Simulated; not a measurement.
# CaHBr (layers cut from the bulk crystal): the gap up the ladder of methods, part 2 of 2

What gap does each level of theory give for CaHBr (layers cut from the bulk crystal), and in what time?

Density functionals, hybrids and G0W0, plane waves, PAW. Known limits of the many-body steps: finite bands, screening cutoff and k mesh; no spin-orbit coupling in G0W0; screening cutoff under 40 eV in some runs.

So far. Step 3 (PBEsol+SOC on the 6×6×1 mesh): Over mesh and listed points the gap is 3.885 eV, from k = (0.000, 0.167, 0.000) to k = Γ. The least direct gap found is 3.942 eV, at k = Γ. PBEsol+SOC against PBEsol: 3.885 − 3.914 = −0.029 eV, with the same mesh, set of files (read in its fully relativistic form for the spin-orbit run) and cutoff, and both edges at the same k points.

### 5. G0W0@PBEsol, 6×6×1 mesh, 814 empty bands, screening to 65 eV, PAW set soft_1 files

G0W0 replaces the xc potential by a self-energy built once from the orbitals of the start. Levels are corrected in the window of bands that the input names, at points of the mesh.

This step: G0W0 on PBEsol, plane waves, PAW; PAW set soft_1.

input.yaml reads:

```yaml
crystal:
  lattice:
    - [3.7578415835, 0.0, 0.0]
    - [0.0, 3.7578415835, 0.0]
    - [0.0, 0.0, 48.5]
  atoms:
    - { symbol: Br, position: [0.0, 0.5, 0.3695835134] }
    - { symbol: Ca, position: [0.5, 0.0, 0.3970131459] }
    - { symbol: H, position: [0.5, 0.5, 0.4230615292] }
    - { symbol: H, position: [0.0, 0.0, 0.4230615292] }
    - { symbol: Ca, position: [0.0, 0.5, 0.4491791566] }
    - { symbol: Br, position: [0.5, 0.0, 0.4750535833] }
    - { symbol: Br, position: [0.0, 0.5, 0.5249464167] }
    - { symbol: Ca, position: [0.5, 0.0, 0.5508208434] }
    - { symbol: H, position: [0.5, 0.5, 0.5769384708] }
    - { symbol: H, position: [0.0, 0.0, 0.5769384708] }
    - { symbol: Ca, position: [0.0, 0.5, 0.6029868541] }
    - { symbol: Br, position: [0.5, 0.0, 0.6304164866] }
  periodic: [true, true, false]
kpoints:
  mp_grid: { grid: [6, 6, 1] }
hamiltonian:
  xc: pbesol
  pseudopotentials: { kind: paw, paw: { folder: soft_1 }, xc_functional: pbe }
scf:
  occupations: { method: fixed }
  convergence: { dr2_threshold: 1.0e-10 }
gw:
  n_empty_bands: 814
  ecut_chi: 65.0
  qp_bands: [v4, c4]
  qp_kpoints: band_edges
  screening: { model: contour_deformation }
```

Run with:

```bash
> dft run input.yaml --threads 2 --pin off --max-ram 92160MiB --backend cuda --events-out ev --progress --plain --runs-dir out --devices 1 --max-vram 13GiB
```

Numbers of over 12 decimals in the logs are rounded to 6 here.

Log:

```text
GPUs: using 1 of 1 available (devices: 1).
[...]
GPU FFT provider: cuFFT
GPU libraries: cuBLAS 13.8.2, cuFFT 12.4.0, cuSOLVER 12.3.4
Crystal: 12 atoms, lattice volume = 684.887 Å³
Basis set: ecut = 420 eV, 13363 PW (Γ)
Bands: 48, of which v1, the nominal top of the filled ones, is band 36 counted from 1 (35 counted from 0)
Symmetry: 16 space group operations
[...]
k-points: 10 of 36
[...]
1    40     -1.8062    -7.0211    -4.2866   -13.0158  0.8068    -0.0551    -0.0981  root
[...]
9    37     -2.4695    -6.2407    -3.9170   -11.4080  0.8180    -1.2003    -1.2192  root
     9    38     -2.4695    -6.2407    -3.9170   -11.4080  0.8180    -1.2003    -1.2192  root
     9    39     -1.8767    -6.9287    -3.9755   -12.2791  0.8103    -0.4757    -0.5019  root
     9    40     -1.8767    -6.9287    -3.9755   -12.2791  0.8103    -0.4757    -0.5019  root
[key lines of the parts left out:]
SCF converged after 12 iterations
Free energy (F): -18199.823592 eV
Fermi energy:    -6.736880 eV
```

The job ended after 75 s (1 × NVIDIA H100 80GB HBM3 (shared by 6 runs) with 2 threads of AMD EPYC 7R13 (Zen 3), shared host; peak memory 4.2 GiB; 2.1 min of CPU time).

Numbers from this step:

| Item | Value |
| --- | --- |
| bands summed | 850 |
| plane waves in the screening matrix | 875 |
| G0W0 gap over the corrected points | 6.588 eV |
| k of the valence top | 0, 0.1667, 0 |
| k of the conduction bottom | 0, 0, 0 |
| starting gap on the mesh | 3.914 eV |
| Z at the valence top | 0.7922 |
| Z at the conduction bottom | 0.8146 |
| least direct G0W0 gap over the corrected points | 6.651 eV |

Over all 10 irreducible mesh points the G0W0 gap is 6.588 eV, from k = (0.000, 0.167, 0.000) to k = Γ. The PBEsol gap of this run on the mesh is 3.914 eV. The two states that bound the G0W0 gap lie that far apart at the start, so the correction of the gap is 6.588 − 3.914 = +2.674 eV. The program's warnings for this run: eigensolver not converged.

### 6. The ladder

Each gap is the least one over the points named; times are wall times on shared hosts, not benchmarks. A G0W0 time includes the run's own self-consistent start. Runs with listed points see these and the mesh alone, so an edge that moves elsewhere is missed. Rows marked * are further runs, not shown as steps, whose inputs differ from the G0W0 step on the same start in the columns given; solver thresholds can differ too.

```csv
level,mesh,"files, cutoff","bands summed, screening",points,gap (eV),valence top,conduction bottom,least direct gap (eV),time
PBEsol,6×6×1,"soft_1 PAW, 420 eV",-,mesh and path,3.914,"(0.000, 0.167, 0.000)",Γ,3.992,10 s
PBEsol+SOC,6×6×1,"soft_1 PAW, 420 eV",-,mesh and listed points,3.885,"(0.000, 0.167, 0.000)",Γ,3.942,15 s
HSE06,6×6×1,"soft_1 PAW, 420 eV",-,mesh and listed points,5.302,"(0.000, 0.167, 0.000)",Γ,5.381,62 s
G0W0@PBEsol*,6×6×1,"soft_1 PAW, 420 eV","371, 36 eV",all 10 irreducible mesh points,6.511,"(0.000, 0.167, 0.000)","(-0.500, -0.500, 0.000)",6.596,40 s
G0W0@PBEsol,6×6×1,"soft_1 PAW, 420 eV","850, 65 eV",all 10 irreducible mesh points,6.588,"(0.000, 0.167, 0.000)",Γ,6.651,75 s
```

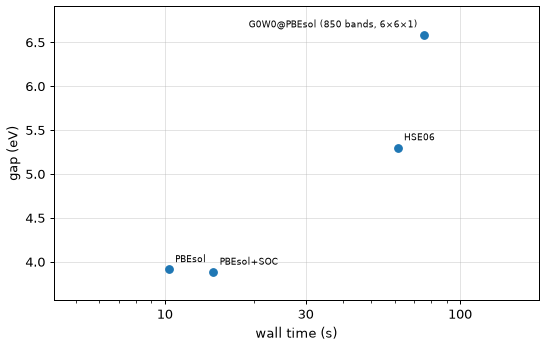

Gap against wall time for the runs shown as steps.

### 7. Summary of results

```
PBEsol, over mesh and path                                          : 3.914 eV
PBEsol+SOC, over mesh and listed points                             : 3.885 eV
HSE06, over mesh and listed points                                  : 5.302 eV
G0W0@PBEsol (850 bands, 6×6×1), over all 10 irreducible mesh points : 6.588 eV
known limits                                                        : finite bands, screening cutoff and k mesh; no spin-orbit coupling in G0W0; screening cutoff under 40 eV in some runs
```

The rows run from 3.885 eV (PBEsol+SOC) to 6.588 eV (G0W0@PBEsol (850 bands, 6×6×1)). They differ in bands and screening cutoff of G0W0 and the points over which the gap was sought as well as in level, so only pairs that share these are like for like. PBEsol+SOC against PBEsol: 3.885 − 3.914 = −0.029 eV, with the same mesh, set of files (read in its fully relativistic form for the spin-orbit run) and cutoff, and both edges at the same k points. The spin-orbit run sees mesh and listed points alone, so its gap is an upper bound: the coupling can move an edge off these points, and the change over the zone, its sign included where it is small, is not known. HSE06 against PBEsol: 5.302 − 3.914 = +1.388 eV, with the same mesh, files and cutoff, and both edges at the same k points. G0W0@PBEsol (850 bands, 6×6×1) moves the gap of its own start on the mesh by 6.588 − 3.914 = +2.674 eV, between the same two levels. Both edges that PBEsol shows over mesh and path lie at k points where levels were corrected. Levels at other points were not corrected, so a lower G0W0 gap elsewhere in the zone is not ruled out. What spin-orbit coupling does to the G0W0 levels was not computed, so no sum with the G0W0 gap is formed. For G0W0@PBEsol: from 371 bands and 36 eV to 850 bands and 65 eV the gap moves by 6.588 − 6.511 = +0.077 eV; bands and screening cutoff rise together, so their parts are not told apart. The states that bound the gap change along the series, so no limit is drawn and it is not known. For G0W0@PBEsol (850 bands, 6×6×1): the program's warnings for this run: eigensolver not converged. The G0W0 runs are scalar-relativistic. No pair of G0W0 runs that differ in the mesh alone is shown (6×6×1 is a supercell whose nearest images lie 23 Å apart), so the error from the mesh is not known here. G0W0 is shown with one set of atomic data (soft_1 PAW), so the error from the files is not known here. A screening cutoff under 40 eV is crude: G0W0@PBEsol with 371 bands at 36 eV.

[Paths, hosts, dates, memory and timing lines, banners, echoed tables and standing remarks are left out of the program output.]

[Logs are printed without paths, hosts, clocks, repeated set-up lines and the standing remarks that a program may print on its own settings, such as how far it seeks lower states.]

[Runs of the session that timed out or met a known fault of the program may be left out.]

[Cells called generated may have been cut or substituted from an entry of the Crystallography Open Database or the Materials Project.]

[Hosts, paths, dates, database ids (printed as entryN), source tags and the programs' standing remarks are cut or masked in the printed files.]
